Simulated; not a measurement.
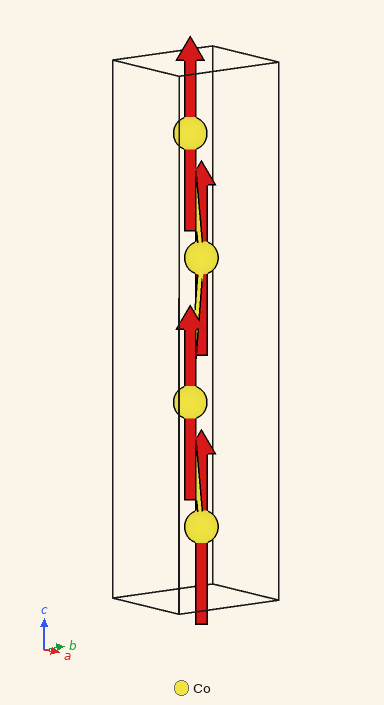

Structure drawing (ball-and-stick), viewed slightly off an axis. The parallelepiped is the simulation cell. Arrows are the site magnetic moments above 0.25 μB; longer means larger, and red and blue are up and down (without spin-orbit coupling the axis itself is arbitrary).

This is the state reached for Co. All computed values are from the program, DFT PBE, scalar-relativistic, plane waves, PAW. Settings: wavefunction cutoff 420 eV, the zone sampled with 18×18×4 points, Gaussian smearing of 0.15 eV, collinear spins.

Q: How are the moments ordered?

A: Ferromagnetic (within this cell). Site moments: 4 Co +1.7 μB. The net spin moment of the whole cell is 6.4 μB, including what lies between the atoms and on sites without an arrow.

Starting structure: a structure as deposited in the Crystallography Open Database. Earlier steps of the study may have refined or changed the cell and positions. A calculation with the program used it as input.

The PBE single point behind this (4 atoms in its input) took 23 s (wall time) on one thread of Intel Xeon 6975P-C (Granite Rapids), with a peak memory of 0.68 GiB. The host was shared with other jobs. The program was a development build.
